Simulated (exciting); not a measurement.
# LuPd (Pm-3m) in exciting: equation of state, part 2 of 2

exciting sodium.

## Step 5: Equation of state, PBEsol, 19.91 Å³/atom

input.xml

```xml
<input>
  <title>LuPd</title>
  <structure speciespath="./" tshift="false">
    <crystal scale="1">
      <basevect>6.453414715597 0.000000000000 0.000000000000</basevect>
      <basevect>0.000000000000 6.453414715597 0.000000000000</basevect>
      <basevect>0.000000000000 0.000000000000 6.453414715597</basevect>
    </crystal>
    <species speciesfile="Lu.xml" rmt="2.3">
      <atom coord="0.000000000000 0.000000000000 0.000000000000"/>
    </species>
    <species speciesfile="Pd.xml" rmt="2.3">
      <atom coord="0.500000000000 0.500000000000 0.500000000000"/>
    </species>
  </structure>
  <groundstate do="fromscratch" ngridk="8 8 8" rgkmax="9" gmaxvr="14" lmaxapw="10" lmaxmat="10" lmaxvr="8" xctype="GGA_PBE_SOL" stype="Fermi Dirac" swidth="0.00183747" nempty="14" ValenceRelativity="iora*" epsengy="1e-05" epspot="1e-05" maxscl="60" outputlevel="normal"/>
</input>
```

Potentials or basis: all-electron LAPW+lo, shipped species files, valence relativity iora*.

The run is started by

```sh
> OMP_NUM_THREADS=1 exciting_smp
```

INFO.OUT:

```text
================================================================================
EXCITING SODIUM started
[... 10 lines left out ...]

 Lattice vectors (cartesian) :
      6.4534147156      0.0000000000      0.0000000000
      0.0000000000      6.4534147156      0.0000000000
      0.0000000000      0.0000000000      6.4534147156

 Reciprocal lattice vectors (cartesian) :
      0.9736218086      0.0000000000      0.0000000000
      0.0000000000      0.9736218086      0.0000000000
      0.0000000000      0.0000000000      0.9736218086

 Unit cell volume                           :     268.7625327832
 Brillouin zone volume                      :       0.9229344986

 Species :    1 (Lu)
     parameters loaded from                 :    Lu.xml
     name                                   :    lutetium
     nuclear charge                         :     -71.00000000
     electronic charge                      :      71.00000000
     atomic mass                            :  318945.32950000
     muffin-tin radius                      :       2.30000000
     # of radial points in muffin-tin       :     450

     atomic positions (lattice) :
       1 :   0.00000000  0.00000000  0.00000000

 Species :    2 (Pd)
     parameters loaded from                 :    Pd.xml
     name                                   :    palladium
     nuclear charge                         :     -46.00000000
     electronic charge                      :      46.00000000
     atomic mass                            :  193991.79260000
     muffin-tin radius                      :       2.30000000
     # of radial points in muffin-tin       :     350

     atomic positions (lattice) :
       1 :   0.50000000  0.50000000  0.50000000

 Total number of atoms per unit cell        :       2

 Spin treatment                             :    spin-unpolarised

 Number of Bravais lattice symmetries       :      48
 Number of crystal symmetries               :      48

 k-point grid                               :       8    8    8
 Total number of k-points                   :      35
 k-point set is reduced with crystal symmetries

 R^MT_min * |G+k|_max (rgkmax)              :       9.00000000
 Species with R^MT_min                      :       1 (Lu)
 Maximum |G+k| for APW functions            :       3.91304348
 Maximum |G| for potential and density      :      14.00000000

 G-vector grid sizes                        :      30    30    30
 Total number of G-vectors                  :   12533

 Maximum angular momentum used for
     APW functions                          :      10
     computing H and O matrix elements      :      10
     potential and density                  :       8
     inner part of muffin-tin               :       2

 Total nuclear charge                       :    -117.00000000
 Total electronic charge                    :     117.00000000
 Total core charge                          :      74.00000000
 Total valence charge                       :      43.00000000

 Number of empty states                     :      14
 Total number of valence states             :      36

 Maximum Hamiltonian size                   :     319
 Maximum number of plane-waves              :     286
 Total number of local-orbitals             :      33

 Exchange-correlation type                  :      22
[... 23 lines left out ...]
+ SCF iteration number :    1                                                  +
++++++++++++++++++++++++++++++++++++++++++++++++++++++++++++++++++++++++++++++++
 Total energy                               :    -19585.42688627
 _______________________________________________________________
 Fermi energy                               :         0.39647109
 Kinetic energy                             :     21534.09535116
 Coulomb energy                             :    -40681.26140990
 Exchange energy                            :      -430.72792462
 Correlation energy                         :        -7.53290290

 DOS at Fermi energy (states/Ha/cell)       :        39.94459996

 Electron charges :
     core                                   :        74.00000000
     core leakage                           :         0.00002707
     valence                                :        43.00000000
     interstitial                           :         5.43695164
     charge in muffin-tin spheres :
                  atom     1    Lu          :        68.65027218
                  atom     2    Pd          :        42.91277619
     total charge in muffin-tins            :       111.56304836
     total charge                           :       117.00000000

++++++++++++++++++++++++++++++++++++++++++++++++++++++++++++++++++++++++++++++++
+ SCF iteration number :    2                                                  +
++++++++++++++++++++++++++++++++++++++++++++++++++++++++++++++++++++++++++++++++
 Total energy                               :    -19625.32866343
 _______________________________________________________________
 Fermi energy                               :         0.35147328
 Kinetic energy                             :     21515.83772883
 Coulomb energy                             :    -40701.31936383
 Exchange energy                            :      -432.30469536
 Correlation energy                         :        -7.54233306

 DOS at Fermi energy (states/Ha/cell)       :        45.96755376

 Electron charges :
     core                                   :        74.00000000
     core leakage                           :         0.00002686
     valence                                :        43.00000000
     interstitial                           :         4.11958362
     charge in muffin-tin spheres :
                  atom     1    Lu          :        68.04400090
                  atom     2    Pd          :        44.83641548
     total charge in muffin-tins            :       112.88041638
     total charge                           :       117.00000000
[... 337 lines left out ...]
 RMS change in effective potential (target) :  0.327786E-08  ( 0.100000E-04)
 Absolute change in total energy   (target) :  0.290417E-05  ( 0.100000E-04)
 Charge distance                   (target) :  0.839505E-08  ( 0.100000E-04)

++++++++++++++++++++++++++++++++++++++++++++++++++++++++++++++++++++++++++++++++
+ SCF iteration number :   15                                                  +
++++++++++++++++++++++++++++++++++++++++++++++++++++++++++++++++++++++++++++++++
 Total energy                               :    -19621.36924628
 _______________________________________________________________
 Fermi energy                               :         0.35642814
 Kinetic energy                             :     21515.56415691
 Coulomb energy                             :    -40697.40367946
 Exchange energy                            :      -431.98851214
 Correlation energy                         :        -7.54121159

 DOS at Fermi energy (states/Ha/cell)       :        42.10539459

 Electron charges :
     core                                   :        74.00000000
     core leakage                           :         0.00002626
     valence                                :        43.00000000
     interstitial                           :         4.42020094
     charge in muffin-tin spheres :
                  atom     1    Lu          :        68.26534326
                  atom     2    Pd          :        44.31445580
     total charge in muffin-tins            :       112.57979906
     total charge                           :       117.00000000

 RMS change in effective potential (target) :  0.911367E-09  ( 0.100000E-04)
 Absolute change in total energy   (target) :  0.683576E-07  ( 0.100000E-04)
 Charge distance                   (target) :  0.339295E-09  ( 0.100000E-04)

++++++++++++++++++++++++++++++++++++++++++++++++++++++++++++++++++++++++++++++++
| Convergency criteria checked for the last 2 iterations                       +
| Convergence targets achieved. Performing final SCF iteration                 +
++++++++++++++++++++++++++++++++++++++++++++++++++++++++++++++++++++++++++++++++
 Total energy                               :    -19621.36924601
 _______________________________________________________________
 Fermi energy                               :         0.35642814
 Kinetic energy                             :     21515.56415704
 Coulomb energy                             :    -40697.40367933
 Exchange energy                            :      -431.98851213
 Correlation energy                         :        -7.54121159

 DOS at Fermi energy (states/Ha/cell)       :        42.10539527

 Electron charges :
     core                                   :        74.00000000
     core leakage                           :         0.00002626
     valence                                :        43.00000000
     interstitial                           :         4.42020093
     charge in muffin-tin spheres :
                  atom     1    Lu          :        68.26534326
                  atom     2    Pd          :        44.31445581
     total charge in muffin-tins            :       112.57979907
     total charge                           :       117.00000000

++++++++++++++++++++++++++++++++++++++++++++++++++++++++++++++++++++++++++++++++
[... 12 lines left out ...]
| EXCITING SODIUM stopped                                                      =
================================================================================
```

Wall time 84 s (1 thread of Arm Neoverse V1, shared host); peak memory 0.14 GiB.

Results:

```yaml
Free_energy: -533924.6700 eV
Band_gap_on_the_k_mesh: none (metal or under the smearing width)
All_electrons_inside_the_program's_atomic_spheres: Lu 68.27; Pd 44.31 (radii Lu 2.3, Pd 2.3 bohr)
```

Caveat: the log's total energy holds no entropy term; the free energy is that total less TS from the occupations.

## Step 6: Equation of state, PBEsol, 20.31 Å³/atom (volume scaled by 1.02)

Edit input.xml of step 5 so:

```diff
@@ -4,5 +4,5 @@
     <crystal scale="1">
-      <basevect>6.453414715597 0.000000000000 0.000000000000</basevect>
-      <basevect>0.000000000000 6.453414715597 0.000000000000</basevect>
-      <basevect>0.000000000000 0.000000000000 6.453414715597</basevect>
+      <basevect>6.496153806839 0.000000000000 0.000000000000</basevect>
+      <basevect>0.000000000000 6.496153806839 0.000000000000</basevect>
+      <basevect>0.000000000000 0.000000000000 6.496153806839</basevect>
     </crystal>
```

Potentials or basis: all-electron LAPW+lo, shipped species files, valence relativity iora*.

The run is started by

```sh
> OMP_NUM_THREADS=1 exciting_smp
```

Run time: 86 s. Hardware: 1 thread of Arm Neoverse V1, shared host; peak memory 0.14 GiB.

The run converged. Its results:

```
Free energy                                       : -533924.6550 eV
Band gap on the k mesh                            : none (metal or under the smearing width)
All electrons inside the program's atomic spheres : Lu 68.25; Pd 44.30 (radii Lu 2.3, Pd 2.3 bohr)
```

Caveat: the log's total energy holds no entropy term; the free energy is that total less TS from the occupations.

## Step 7: Equation of state, PBEsol, 20.71 Å³/atom (volume scaled by 1.04)

Edit input.xml of step 6 so:

```diff
@@ -4,5 +4,5 @@
     <crystal scale="1">
-      <basevect>6.496153806839 0.000000000000 0.000000000000</basevect>
-      <basevect>0.000000000000 6.496153806839 0.000000000000</basevect>
-      <basevect>0.000000000000 0.000000000000 6.496153806839</basevect>
+      <basevect>6.538337805772 0.000000000000 0.000000000000</basevect>
+      <basevect>0.000000000000 6.538337805772 0.000000000000</basevect>
+      <basevect>0.000000000000 0.000000000000 6.538337805772</basevect>
     </crystal>
```

The run is started by

```sh
> OMP_NUM_THREADS=1 exciting_smp
```

Wall time 89 s (1 thread of Arm Neoverse V1, shared host); peak memory 0.14 GiB.

The run converged. Its results:

```
Free energy                                       : -533924.6299 eV
Band gap on the k mesh                            : none (metal or under the smearing width)
All electrons inside the program's atomic spheres : Lu 68.24; Pd 44.29 (radii Lu 2.3, Pd 2.3 bohr)
```

Caveat: the log's total energy holds no entropy term; the free energy is that total less TS from the occupations.

## Step 8: Equation of state, PBEsol, 21.11 Å³/atom (volume scaled by 1.06)

Edit input.xml of step 7 so:

```diff
@@ -4,5 +4,5 @@
     <crystal scale="1">
-      <basevect>6.538337805772 0.000000000000 0.000000000000</basevect>
-      <basevect>0.000000000000 6.538337805772 0.000000000000</basevect>
-      <basevect>0.000000000000 0.000000000000 6.538337805772</basevect>
+      <basevect>6.579984392484 0.000000000000 0.000000000000</basevect>
+      <basevect>0.000000000000 6.579984392484 0.000000000000</basevect>
+      <basevect>0.000000000000 0.000000000000 6.579984392484</basevect>
     </crystal>
```

The run is started by

```sh
> OMP_NUM_THREADS=1 exciting_smp
```

Run time: 91 s. Hardware: 1 thread of Arm Neoverse V1, shared host; peak memory 0.14 GiB.

Results (log left out):

* Free energy: -533924.5973 eV
* Band gap on the k mesh: none (metal or under the smearing width)
* All electrons inside the program's atomic spheres: Lu 68.22; Pd 44.28 (radii Lu 2.3, Pd 2.3 bohr)

Caveat: the log's total energy holds no entropy term; the free energy is that total less TS from the occupations.

## Step 9: Equation of state, PBEsol

Potentials or basis: all-electron LAPW+lo, shipped species files, valence relativity iora*.

No new run: the results of the series are fitted here.

What came out:

* Equilibrium volume: 19.50 Å³/atom
* Bulk modulus: 112 GPa
* Pressure derivative of the bulk modulus: 5.0 (rough: it moves with the points fitted)

Energy against volume, from the lowest point:
```
volume (Å³/atom)  energy (meV/atom)
          18.718              12.07
          19.117               2.87
          19.515               0.00
          19.913               3.34
          20.312              10.79
          20.710              23.39
          21.108              39.67
```

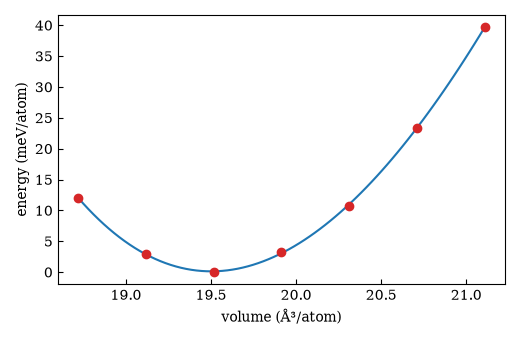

The points and the Birch-Murnaghan fit.

The run has no spin-orbit coupling, so splittings on Lu are missing.
